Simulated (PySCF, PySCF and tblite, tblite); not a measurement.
# PhCH2CHFCH3 (C₉H₁₁F): conformers and averaged spectra, part 3 of 4

PySCF and tblite. Atoms count from 0. Earlier steps stand in the parts before.

## Step 14: Couplings, conformer 2: B3LYP/pcJ-1+pcSseg-1

The job: settings as JSON, then the geometry in Å.

```
{"job": {"xc": "B3LYP", "basis": {"default": "pcSseg-1", "H": "pcJ-1", "F": "pcJ-1"}, "nuclei": ["H", "F", "P", "Si", "B"], "kind": "j"}, "charge": 0, "multiplicity": 1}
C      3.336124     0.068683    -0.178749
C      1.904183     0.148419     0.294175
F      1.761247    -0.681213     1.394698
C      0.893331    -0.267208    -0.766670
C     -0.535818    -0.131840    -0.320696
C     -1.102130    -1.070663     0.550490
C     -2.414252    -0.929116     0.993951
C     -3.184217     0.156051     0.575578
C     -2.631525     1.098267    -0.289234
C     -1.317588     0.953176    -0.731599
H      3.512995     0.765077    -1.011470
H      4.022123     0.325458     0.640893
H      3.570894    -0.950662    -0.520601
H      1.669903     1.173149     0.636177
H      1.110813    -1.311559    -1.047964
H      1.066633     0.348490    -1.663323
H     -0.498425    -1.915719     0.888568
H     -2.840173    -1.672857     1.672110
H     -4.214705     0.265427     0.922067
H     -3.227193     1.950819    -0.625061
H     -0.891139     1.694763    -1.413813
```

Standard output:

```text
coarse grid: 17680 points
cycle   1  E = -449.2404327930  dE =  1.260e+00  |g| = 6.381e-01  |ddm| = 4.047e+00
cycle   2  E = -449.1953098798  dE =  4.512e-02  |g| = 8.562e-01  |ddm| = 1.255e+00
cycle   3  E = -449.3272449118  dE = -1.319e-01  |g| = 1.049e-01  |ddm| = 7.312e-01
cycle   4  E = -449.3289863824  dE = -1.741e-03  |g| = 4.042e-02  |ddm| = 1.017e-01
cycle   5  E = -449.3293136216  dE = -3.272e-04  |g| = 9.659e-03  |ddm| = 4.064e-02
cycle   6  E = -449.3293298040  dE = -1.618e-05  |g| = 5.913e-03  |ddm| = 1.439e-02
cycle   7  E = -449.3293393915  dE = -9.587e-06  |g| = 3.760e-04  |ddm| = 5.486e-03
final grid: 171568 points
cycle   8  E = -449.4132571702  dE = -8.568e-05  |g| = 8.257e-03  |ddm| = 3.833e-02
cycle   9  E = -449.4132470110  dE =  1.016e-05  |g| = 1.131e-02  |ddm| = 1.481e-02
cycle  10  E = -449.4132720428  dE = -2.503e-05  |g| = 1.298e-03  |ddm| = 8.401e-03
cycle  11  E = -449.4132723252  dE = -2.825e-07  |g| = 2.864e-04  |ddm| = 1.190e-03
cycle  12  E = -449.4132723388  dE = -1.357e-08  |g| = 1.086e-04  |ddm| = 2.906e-04
cycle  13  E = -449.4132723416  dE = -2.787e-09  |g| = 4.160e-05  |ddm| = 1.399e-04
cycle  14  E = -449.4132723421  dE = -4.794e-10  |g| = 4.699e-06  |ddm| = 4.395e-05
converged SCF energy = -449.4132723421

Indirect spin-spin couplings (Hz)
  i      j    bonds     total        FC       PSO       DSO        SD
  2 F   10 H    3     50.638    52.141     0.629    -1.978    -0.154
  2 F   11 H    3      8.994     8.203     1.298    -0.029    -0.477
  2 F   12 H    3      7.682     6.987     1.204    -0.160    -0.349
  2 F   13 H    2     56.400    51.960     8.592    -0.686    -3.467
  2 F   14 H    3     15.356    14.122     1.473     0.172    -0.410
  2 F   15 H    3     39.040    40.605     0.479    -1.861    -0.182
  2 F   16 H    5      3.934     4.445    -2.355     1.605     0.240
  2 F   17 H    6     -0.266    -0.113     0.058    -0.200    -0.010
  2 F   19 H    6     -0.468    -0.378     0.661    -0.724    -0.027
  2 F   20 H    5      0.197     0.176     0.877    -0.743    -0.113
 10 H   11 H    2    -14.926   -14.809     2.342    -2.459         -
 10 H   12 H    2    -14.419   -14.314     2.275    -2.380         -
 10 H   13 H    3      1.897     1.962     0.129    -0.194         -
 10 H   14 H    4     -0.167    -0.064     0.367    -0.470         -
 10 H   15 H    4      1.014     0.814    -1.288     1.489         -
 11 H   12 H    2    -13.397   -13.281     2.230    -2.346         -
 11 H   13 H    3      4.555     4.647     0.143    -0.236         -
 11 H   14 H    4     -0.630    -0.419     1.212    -1.424         -
 11 H   15 H    4      0.480     0.693     1.207    -1.420         -
 12 H   13 H    3     13.921    14.364     2.274    -2.717         -
 12 H   15 H    4     -0.290    -0.227     0.105    -0.167         -
 13 H   14 H    3     11.662    12.047     2.183    -2.568         -
 13 H   15 H    3      1.590     1.579     0.070    -0.060         -
 13 H   20 H    5      0.176     0.048    -0.759     0.888         -
 14 H   15 H    2    -15.188   -15.246     1.579    -1.521         -
 14 H   16 H    4     -0.567    -0.789    -1.363     1.585         -
 14 H   18 H    6     -0.763    -0.577     0.842    -1.027         -
 14 H   19 H    5      0.284     0.470     0.957    -1.143         -
 14 H   20 H    4     -0.736    -0.575     0.931    -1.092         -
 15 H   16 H    4     -0.348    -0.142     1.230    -1.435         -
 15 H   17 H    5      0.172     0.375     1.051    -1.254         -
 15 H   18 H    6     -0.360    -0.172     0.862    -1.050         -
 15 H   20 H    4     -0.199    -0.523    -1.746     2.071         -
 16 H   17 H    3      8.706     8.898    -0.030    -0.162         -
 16 H   18 H    4      0.818     1.119     1.407    -1.709         -
 16 H   19 H    5      0.390     0.704     1.431    -1.745         -
 16 H   20 H    4      1.498     1.813     1.496    -1.811         -
 17 H   18 H    3      8.234     8.467     0.172    -0.405         -
 17 H   19 H    4      0.908     1.230     1.488    -1.811         -
 17 H   20 H    5      0.349     0.668     1.456    -1.775         -
 18 H   19 H    3      8.331     8.571     0.179    -0.419         -
 18 H   20 H    4      0.777     1.089     1.445    -1.756         -
 19 H   20 H    3      8.433     8.645     0.042    -0.255         -
```

Run time: 90 s. Hardware: 1 thread of Arm Neoverse V2, shared host; peak memory 1.5 GiB.

Key values: HOMO -6.81 eV, LUMO -0.35 eV; dipole 1.69 D.

## Step 15: Couplings, conformer 3: B3LYP/pcJ-1+pcSseg-1

The job: settings as JSON, then the geometry in Å.

```
{"job": {"xc": "B3LYP", "basis": {"default": "pcSseg-1", "H": "pcJ-1", "F": "pcJ-1"}, "nuclei": ["H", "F", "P", "Si", "B"], "kind": "j"}, "charge": 0, "multiplicity": 1}
C     -2.059040    -0.864359     1.076261
C     -2.076776    -0.692099    -0.424150
F     -1.623798    -1.864753    -1.011316
C     -1.234771     0.471827    -0.939765
C      0.199183     0.448120    -0.485848
C      1.084814    -0.523406    -0.971724
C      2.404824    -0.565615    -0.530326
C      2.865171     0.363104     0.403903
C      1.994279     1.334084     0.894151
C      0.672607     1.372694     0.451739
H     -2.674157    -1.728169     1.366361
H     -1.031806    -1.027487     1.433952
H     -2.460351     0.031724     1.573003
H     -3.114918    -0.548124    -0.774422
H     -1.715666     1.408934    -0.616624
H     -1.285931     0.451818    -2.041106
H      0.724981    -1.258096    -1.695358
H      3.081397    -1.330239    -0.920515
H      3.901967     0.330538     0.746977
H      2.344846     2.068087     1.624455
H     -0.005776     2.138358     0.839877
```

Standard output:

```text
coarse grid: 17680 points
cycle   1  E = -449.2407383185  dE =  1.254e+00  |g| = 6.392e-01  |ddm| = 4.045e+00
cycle   2  E = -449.1940457555  dE =  4.669e-02  |g| = 8.597e-01  |ddm| = 1.278e+00
cycle   3  E = -449.3278074283  dE = -1.338e-01  |g| = 1.001e-01  |ddm| = 7.561e-01
cycle   4  E = -449.3293227824  dE = -1.515e-03  |g| = 4.155e-02  |ddm| = 9.823e-02
cycle   5  E = -449.3296635893  dE = -3.408e-04  |g| = 8.496e-03  |ddm| = 4.186e-02
cycle   6  E = -449.3296735387  dE = -9.949e-06  |g| = 5.702e-03  |ddm| = 1.377e-02
cycle   7  E = -449.3296825400  dE = -9.001e-06  |g| = 5.499e-04  |ddm| = 5.486e-03
final grid: 171568 points
cycle   8  E = -449.4128148118  dE = -8.374e-05  |g| = 8.220e-03  |ddm| = 3.632e-02
cycle   9  E = -449.4128044174  dE =  1.039e-05  |g| = 1.127e-02  |ddm| = 1.537e-02
cycle  10  E = -449.4128294807  dE = -2.506e-05  |g| = 1.227e-03  |ddm| = 8.864e-03
cycle  11  E = -449.4128297348  dE = -2.542e-07  |g| = 3.035e-04  |ddm| = 1.195e-03
cycle  12  E = -449.4128297506  dE = -1.581e-08  |g| = 1.178e-04  |ddm| = 3.176e-04
cycle  13  E = -449.4128297539  dE = -3.288e-09  |g| = 4.578e-05  |ddm| = 1.550e-04
cycle  14  E = -449.4128297545  dE = -5.679e-10  |g| = 6.054e-06  |ddm| = 4.908e-05
converged SCF energy = -449.4128297545

Indirect spin-spin couplings (Hz)
  i      j    bonds     total        FC       PSO       DSO        SD
  2 F   10 H    3      8.364     7.321     1.515    -0.027    -0.446
  2 F   11 H    3      8.040     7.310     1.092     0.006    -0.369
  2 F   12 H    3     52.389    53.769     0.713    -1.931    -0.162
  2 F   13 H    2     54.706    50.505     8.522    -0.792    -3.528
  2 F   14 H    3     41.146    42.776     0.377    -1.828    -0.180
  2 F   15 H    3     14.546    13.280     1.529     0.287    -0.550
  2 F   16 H    5      3.825     4.492    -2.834     1.833     0.334
  2 F   18 H    7      0.154     0.326     0.486    -0.650    -0.008
  2 F   19 H    6     -0.380    -0.254     0.697    -0.792    -0.031
 10 H   11 H    2    -13.137   -13.051     2.073    -2.159         -
 10 H   12 H    2    -14.836   -14.735     2.250    -2.351         -
 10 H   13 H    3      4.859     4.954     0.118    -0.213         -
 10 H   15 H    4      2.145     2.378     1.505    -1.738         -
 11 H   12 H    2    -14.946   -14.882     2.011    -2.076         -
 11 H   13 H    3     14.242    14.672     2.217    -2.648         -
 11 H   14 H    4     -0.312    -0.189     0.444    -0.567         -
 11 H   15 H    4     -0.694    -0.464     1.291    -1.521         -
 11 H   20 H    6      0.155     0.082    -0.465     0.538         -
 12 H   13 H    3      1.799     1.875     0.146    -0.222         -
 12 H   14 H    4      0.938     0.765    -1.101     1.274         -
 12 H   15 H    4      0.302     0.514     1.236    -1.448         -
 12 H   17 H    7     -0.163    -0.015     0.688    -0.836         -
 12 H   20 H    6      0.239     0.062    -0.957     1.135         -
 13 H   14 H    3      2.779     2.741    -0.276     0.314         -
 13 H   15 H    3      4.631     4.629    -0.131     0.132         -
 13 H   18 H    7     -0.194    -0.030     0.811    -0.974         -
 14 H   15 H    2    -15.705   -15.752     1.637    -1.590         -
 14 H   16 H    4     -0.271    -0.056     1.275    -1.489         -
 14 H   17 H    5      0.161     0.369     1.069    -1.277         -
 14 H   18 H    6     -0.289    -0.097     0.871    -1.063         -
 15 H   16 H    4     -0.774    -0.947    -1.169     1.342         -
 15 H   17 H    5      0.205     0.332     0.631    -0.758         -
 15 H   18 H    6     -0.947    -0.759     0.845    -1.032         -
 15 H   19 H    5      0.346     0.531     0.938    -1.123         -
 15 H   20 H    4     -0.929    -0.780     0.834    -0.983         -
 16 H   17 H    3      8.756     8.941    -0.053    -0.132         -
 16 H   18 H    4      0.835     1.133     1.393    -1.691         -
 16 H   19 H    5      0.401     0.713     1.419    -1.731         -
 16 H   20 H    4      1.481     1.793     1.482    -1.794         -
 17 H   18 H    3      8.207     8.438     0.166    -0.397         -
 17 H   19 H    4      0.923     1.244     1.482    -1.803         -
 17 H   20 H    5      0.349     0.667     1.449    -1.767         -
 18 H   19 H    3      8.337     8.576     0.173    -0.412         -
 18 H   20 H    4      0.801     1.110     1.435    -1.744         -
 19 H   20 H    3      8.399     8.606     0.023    -0.230         -
```

It took 92 s on 1 thread of Arm Neoverse V2, shared host; peak memory 1.5 GiB.

This run: HOMO -6.83 eV, LUMO -0.41 eV; dipole 1.63 D.

## Step 16: The ensemble: properties at wB97X-D/pcSseg-1 in chloroform

The job: settings as JSON, then the geometry in Å.

```
{"job": {"study": "conf", "smiles": "C[C@H](F)Cc1ccccc1", "search": {"seed": 7617, "n_embed": 90, "ff_keep": 18, "window": 3.0, "nmax": 6, "temps": [220, 260, 298.15, 340, 380], "t_ref": 298.15, "order": 0.001, "geom": true}, "level": {"nmr": {"xc": "wB97X-D", "basis": "pcSseg-1", "solvent": "chloroform"}, "sp": {"xc": "PBE0", "basis": "def2-SVPD", "solvent": "chloroform"}, "j": {"xc": "B3LYP", "basis": {"default": "pcSseg-1", "H": "pcJ-1", "F": "pcJ-1"}, "nuclei": ["H", "F", "P", "Si", "B"], "top": 4}}, "kind": "conf"}, "charge": 0, "multiplicity": 1}
C     -2.415326     0.362998    -0.705405
C     -1.944795    -0.958552    -0.148583
F     -3.039643    -1.653539     0.335176
C     -0.933756    -0.839036     0.987428
C      0.373218    -0.235352     0.555377
C      1.315607    -1.004405    -0.138997
C      2.511935    -0.444497    -0.581423
C      2.788730     0.899764    -0.335128
C      1.861571     1.676263     0.357456
C      0.665047     1.111855     0.796569
H     -2.876093     0.969690     0.089132
H     -1.573893     0.926831    -1.132107
H     -3.163397     0.199036    -1.493620
H     -1.504616    -1.570338    -0.957689
H     -0.772836    -1.852098     1.388455
H     -1.389315    -0.241590     1.793175
H      1.110339    -2.062190    -0.328559
H      3.235631    -1.063186    -1.117753
H      3.728025     1.339695    -0.678396
H      2.071703     2.729277     0.560325
H     -0.057056     1.726315     1.341516
```

Standard output:

```text
conformer  sym    E(xTB)   E(DFT)   G(298.15 K)  weight  dipole/D
    1     C1      0.000    0.000    0.000   0.5646    2.102
    2     C1      0.835    0.724    0.539   0.2272    2.244
    3     C1      0.718    0.535    0.591   0.2082    2.177

mean shielding (ppm) by class
class atoms           220 K      260 K   298.15 K      340 K      380 K
  0 C  0            163.671      163.6    163.548    163.503    163.468
  1 C  1             92.333     92.415     92.474     92.525     92.563
  2 F  2             380.29     380.76    381.104    381.398     381.62
  3 C  3            139.671    139.716    139.749    139.776    139.797
  4 C  4             39.606     39.563     39.531     39.504     39.483
  5 C  5,9           47.411     47.397     47.387     47.379     47.372
  6 C  6,8           49.083     49.113     49.135     49.154     49.168
  7 C  7             50.922     50.938     50.949     50.959     50.966
  8 H  10,11,12      30.188     30.182     30.178     30.174     30.171
  9 H  13            26.808     26.804     26.802       26.8     26.798
 10 H  14            28.364     28.395     28.418     28.437     28.452
 11 H  15            28.713     28.698     28.687     28.678     28.671
 12 H  16,20         23.856     23.853     23.851      23.85     23.849
 13 H  17,19         23.766     23.767     23.768     23.768     23.769
 14 H  18            23.839     23.839     23.839     23.839     23.839
```

Hardware: 1 thread of Arm Neoverse V2, shared host.

The search (ETKDG and KDG, MMFF94s, GFN2-xTB) embedded 90 structures, kept 3 distinct ones after the force field and 3 after xTB; 3 were carried on (window 3.0 kcal/mol at the search's own energies). Energies: PBE0/def2-SVPD in chloroform with D3(BJ).

The conformers at 298 K:

```csv
no.,group,mirror pair,ΔE xTB,ΔE DFT,ΔG,weight (%),μ (D),F2–C1–C3–C4 (°),C1–C3–C4–C5 (°),"A, B, C (GHz)"
1,C1,no,0.00,0.00,0.00,56.5,2.10,174,-78,"3.14, 0.72, 0.66"
2,C1,no,0.83,0.72,0.54,22.7,2.24,62,-76,"3.24, 0.75, 0.66"
3,C1,no,0.72,0.54,0.59,20.8,2.18,-68,70,"2.62, 0.87, 0.77"
```

Energies in kcal/mol. ΔG holds xTB vibrations and rotation, symmetry numbers and mirror pairs.

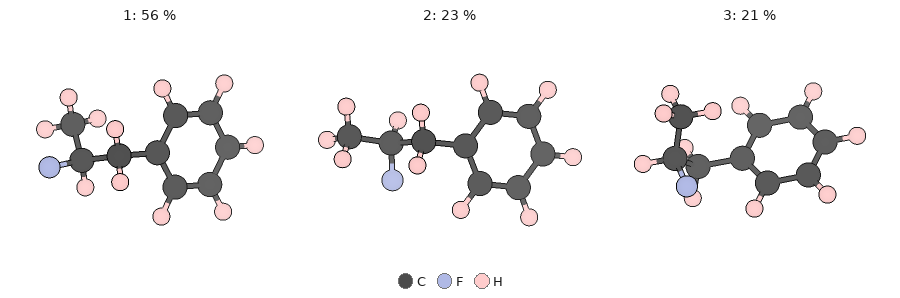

The conformers with their weights.

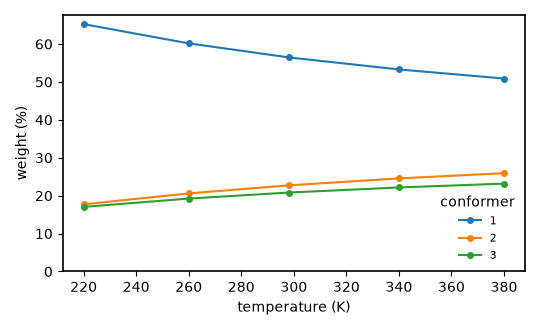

Weights against temperature.

Other ways of weighting, at the same temperature:

```csv
scheme,1,2,3,mean μ (D)
DFT free energy,56,23,21,2.15
"DFT energy, symmetry counted",59,17,24,2.15
DFT energy alone,59,17,24,2.15
"xTB energy, symmetry counted",65,16,19,2.14
xTB free energy,62,21,17,2.14
lowest conformer only,100,0,0,2.10
equal weights,33,33,33,2.17
conformers found from three starts alone,0,52,48,2.21
```

Shifts against references run at the same level (13C TMS 185.3, 1H TMS 31.36, 19F CFCl3 189.5 ppm of shielding), by class of atoms, at 298 K:

```csv
atoms,environment,no. 1,no. 2,no. 3,average,measured
C4,substituted aromatic carbon,145.4,147.1,145.2,145.7,–
"C5, C9",aromatic CH,137.8,137.7,138.5,137.9,–
"C6, C8",aromatic CH,136.4,135.8,135.8,136.1,–
C7,aromatic CH,134.5,134.1,134.3,134.3,–
C1,sp3 CH bonded to F,93.5,92.8,90.7,92.8,–
C3,sp3 CH2 on an aromatic ring,45.9,45.8,44.1,45.5,–
C0,methyl carbon,21.2,24.0,20.7,21.7,–
"H17, H19",hydrogen on an aromatic CH,7.60,7.58,7.59,7.59,–
H18,hydrogen on an aromatic CH,7.52,7.51,7.54,7.52,–
"H16, H20",hydrogen on an aromatic CH,7.49,7.53,7.55,7.51,–
H13,hydrogen on an sp3 CH bonded to F,4.52,4.35,4.90,4.56,–
H14,hydrogen on an sp3 CH2 on an aromatic ring,3.22,2.77,2.39,2.94,–
H15,hydrogen on an sp3 CH2 on an aromatic ring,2.52,2.42,3.36,2.67,–
"H10, H11, H12",hydrogen on a methyl carbon,1.14,1.47,0.98,1.18,–
F2,fluorine on an sp3 carbon,-187.6,-197.7,-195.8,-191.6,-170.8
```

Measured: G. Saielli, R. Bini, A. Bagno, Computational 19F NMR. 2. Organic compounds, RSC Adv. 2014, ESI (exp. from Berger-Braun-Kalinowski 1994 and Everett 1995).

Couplings (Hz, B3LYP/pcJ-1+pcSseg-1; one pair named for each class, the eight largest averages at most for each number of bonds), from conformers that hold 100 % of the weight:

```csv
pair,bonds,no. 1,no. 2,no. 3,average
F2–H13,2,54.2,56.4,54.7,54.8
H14–H15,2,-13.4,-15.2,-15.7,-14.3
H10–H11,2,-14.3,-14.2,-14.3,-14.3
F2–H10,3,23.3,22.4,22.9,23.0
F2–H14,3,9.9,15.4,41.1,17.7
F2–H15,3,5.1,39.0,14.6,14.8
H16–H17,3,8.5,8.6,8.6,8.6
H17–H18,3,8.3,8.3,8.3,8.3
H13–H15,3,11.9,1.6,4.6,8.0
H10–H13,3,6.7,6.8,7.0,6.8
H13–H14,3,4.8,11.7,2.8,6.0
H16–H20,4,1.5,1.5,1.5,1.5
H17–H19,4,0.9,0.9,0.9,0.9
H16–H18,4,0.8,0.8,0.8,0.8
H14–H16,4,-0.7,-0.7,-0.1,-0.6
```

Effective distances for nuclear Overhauser effects, ⟨r⁻⁶⟩^(−1/6) as a mean over all pairs of two classes, so longer than the nearest pair where a class holds remote atoms (Å): H14···H15 1.77; H17···H18 2.49; H13···H14 2.53; H10···H13 2.61; H13···H15 2.70; H15···H16 2.71; H14···H16 2.77; H16···H17 2.78.

## Step 17: Shieldings, conformer 1: PBE0/pcSseg-1 in dichloromethane

The job: settings as JSON, then the geometry in Å.

```
{"job": {"xc": "PBE0", "basis": "pcSseg-1", "solvent": "dichloromethane", "kind": "nmr", "pop": false}, "charge": 0, "multiplicity": 1}
C     -2.415326     0.362998    -0.705405
C     -1.944795    -0.958552    -0.148583
F     -3.039643    -1.653539     0.335176
C     -0.933756    -0.839036     0.987428
C      0.373218    -0.235352     0.555377
C      1.315607    -1.004405    -0.138997
C      2.511935    -0.444497    -0.581423
C      2.788730     0.899764    -0.335128
C      1.861571     1.676263     0.357456
C      0.665047     1.111855     0.796569
H     -2.876093     0.969690     0.089132
H     -1.573893     0.926831    -1.132107
H     -3.163397     0.199036    -1.493620
H     -1.504616    -1.570338    -0.957689
H     -0.772836    -1.852098     1.388455
H     -1.389315    -0.241590     1.793175
H      1.110339    -2.062190    -0.328559
H      3.235631    -1.063186    -1.117753
H      3.728025     1.339695    -0.678396
H      2.071703     2.729277     0.560325
H     -0.057056     1.726315     1.341516
```

Standard output:

```text
coarse grid: 17680 points
cycle   1  E = -448.7363478229  dE =  1.360e+00  |g| = 5.531e-01  |ddm| = 4.231e+00
cycle   2  E = -448.7236205952  dE =  1.273e-02  |g| = 6.654e-01  |ddm| = 1.046e+00
cycle   3  E = -448.7998168923  dE = -7.620e-02  |g| = 7.509e-02  |ddm| = 5.211e-01
cycle   4  E = -448.8007222608  dE = -9.054e-04  |g| = 3.214e-02  |ddm| = 8.341e-02
cycle   5  E = -448.8009446633  dE = -2.224e-04  |g| = 7.042e-03  |ddm| = 3.502e-02
cycle   6  E = -448.8009547913  dE = -1.013e-05  |g| = 3.340e-03  |ddm| = 8.830e-03
cycle   7  E = -448.8009576449  dE = -2.854e-06  |g| = 3.631e-04  |ddm| = 2.927e-03
final grid: 171568 points
cycle   8  E = -448.8679653333  dE = -5.397e-05  |g| = 9.026e-03  |ddm| = 4.823e-02
cycle   9  E = -448.8679601955  dE =  5.138e-06  |g| = 1.078e-02  |ddm| = 1.790e-02
cycle  10  E = -448.8679856304  dE = -2.543e-05  |g| = 1.407e-03  |ddm| = 9.125e-03
cycle  11  E = -448.8679859590  dE = -3.286e-07  |g| = 2.383e-04  |ddm| = 1.222e-03
cycle  12  E = -448.8679859678  dE = -8.880e-09  |g| = 9.087e-05  |ddm| = 2.331e-04
cycle  13  E = -448.8679859698  dE = -1.909e-09  |g| = 3.486e-05  |ddm| = 1.130e-04
cycle  14  E = -448.8679859701  dE = -3.238e-10  |g| = 4.375e-06  |ddm| = 3.600e-05
converged SCF energy = -448.8679859701

GIAO shielding tensors (ppm)
atom      isotropic    diamagn.    paramagn.     s11        s22        s33       span
  0 C      164.501     249.267     -84.766    153.811    157.056    182.636     28.825
  1 C       91.353     248.726    -157.373     56.068     68.173    149.818     93.750
  2 F      372.677     471.646     -98.969    347.316    373.390    397.324     50.007
  3 C      138.749     246.118    -107.369    123.049    134.609    158.589     35.540
  4 C       41.103     262.326    -221.224    -62.726     10.113    175.922    238.648
  5 C       49.008     251.348    -202.340    -58.087     38.189    166.921    225.008
  6 C       49.982     253.927    -203.945    -61.383     35.648    175.680    237.063
  7 C       51.795     254.249    -202.454    -58.308     35.806    177.886    236.194
  8 C       49.878     253.907    -204.029    -61.651     35.855    175.430    237.081
  9 C       47.732     251.608    -203.876    -59.723     41.066    161.852    221.575
 10 H       30.172      29.811       0.360     26.728     28.532     35.256      8.528
 11 H       30.333      31.633      -1.300     24.692     31.995     34.313      9.621
 12 H       29.838      27.746       2.093     25.650     27.106     36.758     11.108
 13 H       26.653      31.733      -5.080     23.511     27.283     29.166      5.655
 14 H       27.977      30.521      -2.544     24.137     27.620     32.173      8.036
 15 H       28.699      31.423      -2.724     25.513     28.499     32.087      6.574
 16 H       23.696      32.682      -8.987     19.739     22.537     28.810      9.071
 17 H       23.611      29.602      -5.991     20.116     24.209     26.508      6.393
 18 H       23.702      28.865      -5.163     20.347     24.631     26.127      5.780
 19 H       23.634      29.801      -6.167     20.159     24.132     26.612      6.453
 20 H       23.761      33.176      -9.415     20.220     22.468     28.593      8.373
```

Run time: 37 s. Hardware: 1 thread of Arm Neoverse V2, shared host; peak memory 1.3 GiB.

This run: HOMO -7.17 eV, LUMO -0.33 eV; dipole 2.01 D.

[end of part 3 of 4]
